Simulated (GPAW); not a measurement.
# Ti K-edge XANES of BaTiO3 (P4mm), part 2 of 3

What does one-electron theory with a core hole give for the Ti K edge of BaTiO3 (P4mm)?

GPAW 26.7.0; X-ray absorption from dipole matrix elements to empty bands, plane-wave PAW LDA+U.

So far. Step 2 (The field without a hole): The mesh shows a gap of 1.98 eV, so the hole is first treated in a charged cell, without the excited electron. Step 3 (Spectrum without a core hole, Ti atom 2): Main maxima below 30 eV (height): 4.8 eV (0.48), 12.7 eV (2.17), 18.2 eV (2.13) and 25.7 eV (2.14). A K edge sees empty p states. The weak features of the first eV are p character mixed into the empty d bands; the main 4p edge lies above them.

The database entry behind the starting cell differs from later determinations by our own check (c/a about 0.6 % short), so it need not match the best structure at ambient conditions.

## (5) Spectrum with FCH, Ti atom 2

The holes are 5.7 Å apart. In GPAW the data set carries the hole's charge, so charge=0 means a charged cell and charge=-1 a neutral one. The excited electron is left out and a uniform background balances the charge. After the field has converged, empty bands are computed with the density fixed and the dipole matrix elements are summed.

xas.py

```python
import numpy as np
from ase import Atoms
from ase.parallel import parprint, paropen
from gpaw import GPAW, PW, FermiDirac, Mixer, MixerDif, setup_paths
from gpaw.test import gen
setup_paths.insert(0, '.')
gen('Ti', name='fch1s', xcname='LDA', corehole=(1, 0, 1), write_xml=True)
from gpaw.mpi import world
world.barrier()

atoms = Atoms('Ba2Ti2O6',
    cell=[[-3.9998, 3.9998, 0],
     [-3.9998, -3.9998, 0],
     [3.9998, 0, 4.018]],
    scaled_positions=[[0, 0, 0],
     [0.5, 0.5, 0],
     [0.245, 0.745, 0.49],
     [0.745, 0.245, 0.49],
     [0.5085, 0.0085, 0.517],
     [0.0085, 0.5085, 0.517],
     [0.0085, 0.0085, 0.517],
     [0.5085, 0.5085, 0.517],
     [0.0095, 0.5095, 0.019],
     [0.5095, 0.0095, 0.019]],
    pbc=True)
atoms.calc = calc = GPAW(legacy_gpaw=True, mode=PW(500, force_complex_dtype=True), xc='LDA', setups={'Ti': ':d,2', 2: 'fch1s:d,2'},
    kpts={'size': (5, 5, 5), 'gamma': True}, occupations=FermiDirac(0.02),
    charge=0, mixer=Mixer(0.05, 8, 50), maxiter=150,
    convergence={'density': 0.0001, 'eigenstates': 1e-6}, txt='scf.txt')
energy = atoms.get_potential_energy() + calc.get_reference_energy()
ef = calc.get_fermi_level()
out = dict(energy=energy, fermi=ef, forces=atoms.get_forces().tolist())
parprint(f'all-electron energy {energy:.4f} eV, Fermi level {ef:.4f} eV')
ev = np.array([[calc.get_eigenvalues(k, s) for k in range(len(calc.get_ibz_k_points()))] for s in range(calc.get_number_of_spins())])
out['homo'], out['lumo'], out['counts'] = ev[ev < ef].max(), ev[ev > ef].min(), sorted(set((ev < ef).sum((0, 2)).tolist()))
out['filled'] = (ev[:, 0] < ef).sum(1).tolist()

from ase.units import Ha
from gpaw.xas import dipole_matrix_elements
nb = int(calc.get_number_of_electrons() / 2) + 90
top, nb = nb, nb + 8 + nb // 12
nscf = calc.fixed_density(kpts={'size': (6, 6, 6), 'gamma': True}, nbands=nb,
    convergence={'bands': top, 'eigenstates': 5e-3}, maxiter=60, txt='nscf.txt')
cell = atoms.cell.array
ops = [cell.T @ U.T @ np.linalg.inv(cell.T) for U in nscf.wfs.kd.symmetry.op_scc]
filled = [40]  # bands filled in the ground state, by spin
E = np.arange(-6, 34, 0.1)
fwhm = np.interp(E, [4, 25], [0.94, 3.5])
Y, X, zero, highest = 0, 0, 1e9, 1e9
for spin in range(nscf.get_number_of_spins()):
    wfs = nscf.wfs
    mine = wfs.bd.get_slice()  # this rank's bands
    A = dipole_matrix_elements(wfs.setups[2])
    eps = np.zeros((wfs.kd.nibzkpts, nb))
    d = np.zeros((3, A.shape[1], wfs.kd.nibzkpts, nb), complex)
    for kpt in wfs.kpt_u:
        if kpt.s == spin and 2 in kpt.P_ani:
            eps[kpt.k, mine] = kpt.eps_n * Ha
            d[:, :, kpt.k, mine] = (kpt.weight * wfs.nspins / 2) ** 0.5 * np.inner(A, kpt.P_ani[2])
    world.sum(eps)
    world.sum(d)
    T = np.einsum('amkn,bmkn->abkn', d, d.conj()).real
    T = sum(np.einsum('ai,ijkn,bj->abkn', R, T, R) for R in ops) / len(ops)
    empty = np.ones_like(eps, bool) & (np.arange(nb) >= filled[spin])
    zero, highest = min(zero, eps[empty].min()), min(highest, eps[:, top - 1].min())
    lines = [(eps, T, empty)] if spin == 0 else lines + [(eps, T, empty)]
for eps, T, empty in lines:
    f = np.einsum('aakn->akn', T).reshape(3, -1)
    x = eps.ravel() - zero
    w = np.interp(x, E, fwhm) / 2.35482
    g = np.exp(-0.5 * ((E[:, None] - x) / w) ** 2) / (w * (2 * np.pi) ** 0.5)
    Y = Y + (f * empty.ravel()) @ g.T
    X = X + (f * ~empty.ravel()) @ g.T
out.update(E=E.round(2).tolist(), xas=Y.tolist(), xes=X.tolist(), zero=zero, valid=highest - zero, nk=len(eps), nb=nb)
for i in range(0, len(E), 10):
    parprint(f'{E[i]:7.2f}', *(f'{v:10.3e}' for v in Y[:, i]))
import json
with paropen('out.json', 'w') as f:
    json.dump(out, f)
```

Started as:

```console
$ OMP_NUM_THREADS=1 mpirun -n 4 gpaw python xas.py
```

Numbers of over 12 decimals in the logs are rounded to 6 here.

What it wrote:

```text
Input parameters:
  convergence: {density: 0.0001,
                eigenstates: 1e-06}
  kpts: {gamma: True,
         size: (5, 5, 5)}
  maxiter: 150
  mixer: {backend: pulay,
          beta: 0.05,
          method: separate,
          nmaxold: 8,
          weight: 50}
  mode: {ecut: 500.0,
         force_complex_dtype: True,
         name: pw}
  occupations: {fixmagmom: False,
                name: fermi-dirac,
                width: 0.02}
  setups: {2: fch1s:d,2,
           Ti: :d,2}

Initialize ...

[... PAW data sets ...]

Reference energy: -495748.554291  # eV

Spin-paired calculation

[... convergence settings ...]
Symmetries present (total): 4
  [... symmetry matrices ...]

125 k-points: 5 x 5 x 5 Monkhorst-Pack grid
27 k-points in the irreducible part of the Brillouin zone
       k-points in crystal coordinates                weights
   0:     0.00000000    0.00000000    0.00000000          1/125
   1:     0.00000000    0.00000000    0.20000000          2/125
   2:     0.00000000    0.00000000    0.40000000          2/125
   3:     0.00000000    0.20000000    0.00000000          4/125
   4:     0.00000000    0.20000000    0.20000000          4/125
   5:     0.00000000    0.20000000    0.40000000          2/125
   6:     0.00000000    0.40000000   -0.20000000          2/125
   7:     0.00000000    0.40000000    0.00000000          4/125
   8:     0.00000000    0.40000000    0.40000000          4/125
   9:     0.20000000    0.00000000    0.00000000          4/125
          ...
  26:     0.40000000    0.40000000    0.40000000          8/125

Wave functions: Plane wave expansion
  Cutoff energy: 500.000 eV
  Number of coefficients (min, max): 3250, 3287
  Pulay-stress correction: 0.000000 eV/Ang^3 (de/decut=0.000000)
  Using FFTW library
  Wavefunction extrapolation:
    Improved wavefunction reuse through dual PAW basis

Occupation numbers: Fermi-Dirac:
  width: 0.0200  # eV

Eigensolver
   Davidson(niter=2)

Densities:
  Coarse grid: 30*30*30 grid
  Fine grid: 60*60*60 grid
  Total Charge: 1.000000

Density mixing:
  Method: separate
  Backend: pulay
  Linear mixing parameter: 0.05
  old densities: 8
  Width of damping distribution: 1.1
  Damping of long wavelength oscillations: 50

[... Hamiltonian set-up ...]
Number of atoms: 10
Number of atomic orbitals: 60
Number of bands in calculation: 52
Number of valence electrons: 80
Bands to converge: occupied

... initialized

Initializing position-dependent things.

Density initialized from atomic densities
Creating initial wave functions:
  52 bands from LCAO basis set

               Ti   O
              O        O
            Ti O O
         Ba       Ba
            O

Atomic positions and initial magnetic moments

Positions:
   0 Ba     0.000000    0.000000    0.000000    ( 0.0000,  0.0000,  0.0000)
   1 Ba    -3.999800    0.000000    0.000000    ( 0.0000,  0.0000,  0.0000)
   2 Ti    -1.999900   -1.999900    1.968820    ( 0.0000,  0.0000,  0.0000)
   3 Ti    -1.999900    1.999900    1.968820    ( 0.0000,  0.0000,  0.0000)
   4 O      0.000000    1.999900    2.077306    ( 0.0000,  0.0000,  0.0000)
   5 O      0.000000   -1.999900    2.077306    ( 0.0000,  0.0000,  0.0000)
   6 O      1.999900   -0.000000    2.077306    ( 0.0000,  0.0000,  0.0000)
   7 O     -1.999900   -0.000000    2.077306    ( 0.0000,  0.0000,  0.0000)
   8 O     -1.999900   -1.999900    0.076342    ( 0.0000,  0.0000,  0.0000)
   9 O     -1.999900    1.999900    0.076342    ( 0.0000,  0.0000,  0.0000)

Unit cell:
           periodic     x           y           z      points  spacing
  1. axis:    yes   -3.999800    3.999800    0.000000    30     0.1542
  2. axis:    yes   -3.999800   -3.999800    0.000000    30     0.1542
  3. axis:    yes    3.999800    0.000000    4.018000    30     0.1339

  Lengths:   5.656571   5.656571   5.669455
  Angles:  119.924854 119.924854  90.000000

Effective grid spacing dv^(1/3) = 0.1682

iter:   1  -110.729599
iter:   2  -107.755832   -1.04  -1.02
iter:   3  -101.332186   -0.81  -1.07
iter:   4  -101.186255   -1.37  -1.34
iter:   5  -101.198611   -2.10  -1.45
iter:   6  -100.966387   -1.72  -1.49
iter:   7  -101.119234   -1.90  -1.68
iter:   8  -101.022315   -3.28  -1.85
iter:   9  -100.805486   -2.54  -1.94
iter:  10  -100.799310   -3.08  -2.38
iter:  11  -100.794315c  -3.72  -2.60
iter:  12  -100.793414c  -4.25  -2.75
iter:  13  -100.795254c  -4.09  -3.09
iter:  14  -100.794176c  -3.91  -2.94
iter:  15  -100.792790c  -4.78  -3.03
iter:  16  -100.792837c  -5.71  -3.54
iter:  17  -100.792811c  -5.70  -3.53
iter:  18  -100.792806c  -6.66c -3.48
iter:  19  -100.792756c  -6.12c -3.54
iter:  20  -100.792752c  -6.84c -3.79
iter:  21  -100.792741c  -6.49c -3.82
iter:  22  -100.792739c  -7.16c -4.10c

Converged after 22 iterations.

Dipole moment: (3.832420, 0.130946, -5.410202) |e|*Ang

Energy contributions relative to reference atoms: (reference = -495748.554291)

Kinetic:        +14.268100
Potential:      -43.292790
External:        +0.000000
XC:             -71.880390
Entropy (-ST):   -0.000000
Local:           +0.112341
SIC:             +0.000000
--------------------------
Free energy:   -100.792739
Extrapolated:  -100.792739

Showing only first 2 kpts
 Kpt  Band  Eigenvalues  Occupancy
  0    38      6.95806    2.00000
  0    39      7.01791    2.00000
  0    40      7.80485    0.00000
  0    41      8.02827    0.00000

  1    38      6.62329    2.00000
  1    39      7.00755    2.00000
  1    40      7.80091    0.00000
[...]
Fermi level: 7.40528

Gap: 0.783 eV
Transition (v -> c):
  (s=0, k=0, n=39, [0.00, 0.00, 0.00]) -> (s=0, k=1, n=40, [0.00, 0.00, 0.20])
Direct/indirect transitions are different
Direct gap: 0.787 eV
Transition at: (s=0, k=0, n=39, [0.00, 0.00, 0.00])

Forces in eV/Ang:
  0 Ba    0.00000   -0.00000    0.05605
  1 Ba    0.00000    0.00000    0.05605
  2 Ti    0.00000    0.00000   -0.61192
  3 Ti    0.00000   -0.00000   -0.48483
  4 O     1.25088   -0.00000   -0.16092
  5 O    -1.25088    0.00000   -0.16092
  6 O    -0.00000    1.25088   -0.16092
  7 O     0.00000   -1.25088   -0.16092
  8 O     0.00000    0.00000    1.95156
  9 O     0.00000    0.00000   -0.32204
Scalar-relativistic atomic LDA calculation for Ti (Titanium, Z=22)
Core hole in 1s state (1s occupation: 1.0)
600 radial gridpoints.
|------------------------------------------------|
|------------------------------------------------|
[... the atom generator's iteration count ...]

Energy contributions:
-------------------------
Kinetic:     +672.671614
XC:           -34.028348
Potential:  -1307.172598
-------------------------
Total:       -668.529332

state      eigenvalue         ekin         rmax
-----------------------------------------------
1s^1.0 :  -187.828620   240.500426        0.045
2s^2.0 :   -22.002726    43.832967        0.262
2p^6.0 :   -18.989232    43.629197        0.209
3s^2.0 :    -2.983269     9.467322        0.829
3p^6.0 :    -2.108060     8.391345        0.840
3d^2.0 :    -0.666650     5.344221        0.850
4s^2.0 :    -0.460559     1.379460        2.509
4p^0.0 :    -0.300118     0.992184        2.957
-----------------------------------------------
(units: Bohr and Hartree)

Generating PAW setup
Kinetic energy of the core from tauc = 593.006445
Cutoffs:
rc(s)=2.400
rc(p)=2.000
rc(d)=2.000
rc(vbar)=1.800
rc(comp)=2.300
rc(nct)=2.400

Kinetic energy of the core states: 589.941539
Charge: 1.0
Core electrons: 9.0
Valence electrons: 12.0
Pseudo-core charge: 0.000000
Shape function alpha=1.890
Pseudo-electron charge 5.350237
state    eigenvalue         norm
--------------------------------
3s(2) :    -2.983269     0.223229
4s(2) :    -0.460559     1.020774
3p(6) :    -2.108060     0.336604
4p(0) :    -0.300118     0.967107
3d(2) :    -0.666650     0.421304
*d    :     0.333350
--------------------------------

Diagonalizing with gridspacing h=0.050

state   all-electron     PAW
-------------------------------
3s:      -2.983269    -2.983558
3p:      -2.108060    -2.108705
3d:      -0.666650    -0.667242
*f:                   -0.026873
-------------------------------
all-electron energy -495849.3470 eV, Fermi level 7.4053 eV
[...]
31.00  4.393e-07  4.393e-07  4.201e-07
  32.00  4.302e-07  4.302e-07  4.121e-07
  33.00  4.219e-07  4.219e-07  4.012e-07
```

Run time: 95 s. Hardware: 4 MPI ranks of Intel Xeon Platinum 8488C (Sapphire Rapids), shared host; peak memory 0.47 GiB; 6.3 min of CPU time.

The Ti K spectrum, Ti atom 2, full core hole (charged cell) (energy from the lowest empty level; intensity scaled to a mean of 1 over the first 20 eV; polarised curves are means over the symmetry-equivalent atoms):

```
E (eV)  isotropic  ε ⊥ c  ε ∥ c
  -2.0       0.00   0.00   0.00
  -0.5       0.00   0.00   0.00
   1.0       0.01   0.01   0.01
   2.5       0.24   0.12   0.48
   4.0       0.03   0.03   0.04
   5.5       0.58   0.55   0.65
   7.0       0.17   0.18   0.15
   8.5       0.20   0.21   0.19
  10.0       0.16   0.16   0.16
  11.5       0.47   0.46   0.50
  13.0       2.03   1.95   2.19
  14.5       2.64   2.65   2.62
  16.0       2.32   2.36   2.23
  17.5       1.97   2.00   1.90
  19.0       2.22   2.27   2.12
  20.5       2.09   2.15   1.98
  22.0       1.75   1.80   1.66
  23.5       1.81   1.85   1.75
  25.0       2.00   2.03   1.93
  26.5       2.06   2.09   1.99
  28.0       1.84   1.87   1.76
  29.5       1.44   1.47   1.38
  31.0       1.24   1.26   1.21
```

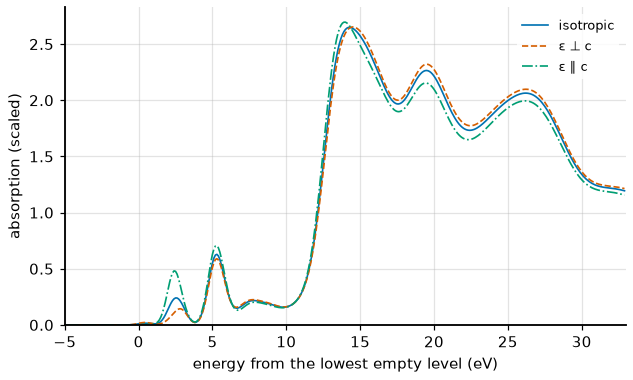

The Ti K edge, Ti atom 2, full core hole (charged cell): main maxima at 14.3, 19.5 and 26.2 eV.

Main maxima below 30 eV (height): 2.5 eV (0.24), 5.3 eV (0.63), 7.8 eV (0.22), 14.3 eV (2.65), 19.5 eV (2.26) and 26.2 eV (2.06). A K edge sees empty p states. The first eV above the zero hold little dipole weight, as the lowest empty bands are of d character; the main edge, of 4p character, rises through 0.6 near 12 eV above the zero.

The hole costs E(hole) − E(ground) = 4963.58 eV, and the lowest empty level of the hole cell on the spectrum's mesh lies at 7.80 eV, which puts the zero at 4971.38 eV. One term is added: -22.68 eV, since the hole is spin-paired here and a spin-polarised one costs that much less in the free atom (computed apart). The photon energy is then 4948.70 eV. The tabulated edge of the element is 4966 eV. The functional and the charged cell's background leave an error in such absolute values: in the free atom LDA prices this hole 13.2 eV below PBE (computed apart), and PBE is itself good to a few eV.

[end of part 2 of 3]

[Banner, clock and machine lines of the logs are left out without a mark of their own.]

[Logs are printed without paths, hosts, clocks, repeated set-up lines and the standing remarks that a program may print on its own settings, such as how far it seeks lower states.]

[Hosts, paths, dates, database ids (printed as entryN), source tags and the programs' standing remarks are cut or masked in the printed files.]

[Lists of maxima count a maximum above −3 eV only where it reaches 4 % of the highest in the window and stands out from its surroundings by 2 % of it (1.5 % where it reaches 55 %); shoulders and weaker maxima are passed over, and of the rest the first, up to two pre-edge ones and the few strongest are named.]

[This study's Quantum ESPRESSO runs used version 7.5.]
